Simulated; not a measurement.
The calculation's input:

```
crystal:
  lattice:
    - [-2.0041, 2.0041, 4.4987]
    - [2.0041, -2.0041, 4.4987]
    - [2.0041, 2.0041, -4.4987]
  atoms:
    - { symbol: Ti, position: [0.0, 0.0, 0.0] }
    - { symbol: Ti, position: [0.75, 0.25, 0.5] }
    - { symbol: O, position: [0.2052277854, 0.2052277854, 0.0] }
    - { symbol: O, position: [0.9552277854, 0.4552277854, 0.5] }
    - { symbol: O, position: [0.5447722146, 0.0447722146, 0.5] }
    - { symbol: O, position: [0.7947722146, 0.7947722146, 0.0] }
basis:
  ecutwfc: 520.0
kpoints:
  mp_grid: { grid: [8, 8, 8] }
hamiltonian:
  xc: pbe
  pseudopotentials: { kind: paw, paw: { folder: soft_1 } }
  hubbard: { sites: [{ species: Ti, l: d, u_eff: 4.0 }] }
scf:
  occupations: { method: gaussian, width: 0.05 }
output:
  forces: true
  stress: true
  eigenvalues: true
  write_density: true
  write_potential: true
  elf: true
  volumetric_format: npy
```

Run with:

```sh
dft run input.yaml --threads 2 --pin off --max-ram 4096MiB --backend cpu --events-out ev --progress --plain --runs-dir out
```

Below, planes, directions and counts refer to the conventional cell (a = 4.01 Å, b = 4.01 Å, c = 9.00 Å, α = 90.00°, β = 90.00°, γ = 90.00°).

Space group I4₁/amd; a point of a scan over the structure, not its minimum; not relaxed (largest force 2.0 eV/Å); computed pressure about 4 GPa in this cell; computed without spin polarisation; Hubbard U of 4 eV on Ti d only; PAW files of the earlier set (soft_1).

Method: DFT PBE+U, scalar-relativistic, plane waves, PAW.

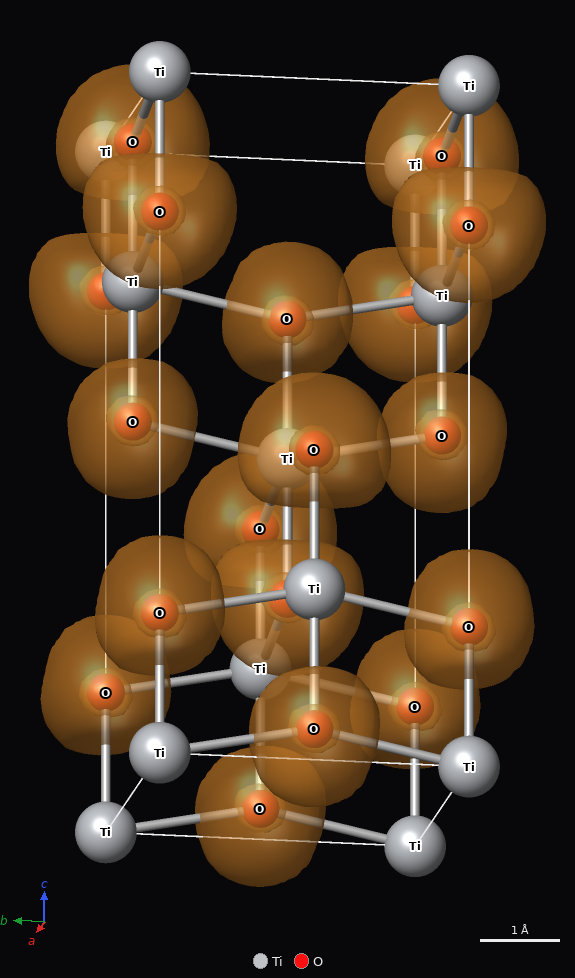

TiO₂. Isosurface of the electron localisation function at 0.65 (orange), seen at an oblique angle. Only the valence region is drawn (cores and ρ < 0.01 e/Å³ removed). Sticks mark near contacts.

Core electrons are frozen (PAW), and the valence fields are smoothed inside the atomic spheres.

> Describe the localisation domains.

The ELF exceeds this value in eight regions wrapped around O (the valence shell of each), counted in one cell of 12 atoms. Regions shared between cells count once. Profiles from the grid: Ti–O (1.85 Å): the ELF peaks at about 0.80 in the valence shell of O, 0.6 Å from its nucleus, and is about 0.25 at the midpoint (no localised pair shows between them). Ti–O (2.04 Å): the ELF peaks at about 0.80 in the valence shell of O, 0.6 Å from its nucleus, and is about 0.20 at the midpoint; no localised pair shows between them.

> Does the calculation give a band gap?

It is gapped, with a Kohn–Sham gap of 2.8 eV on the k-point mesh, an upper bound to the gap of this method.

The PBE+U single point behind this (6 atoms in its input) took 14 s (wall time) on 2 threads of Arm Neoverse V1, with a peak memory of 0.55 GiB. The host was shared, so the time is rough. The program was a development build.
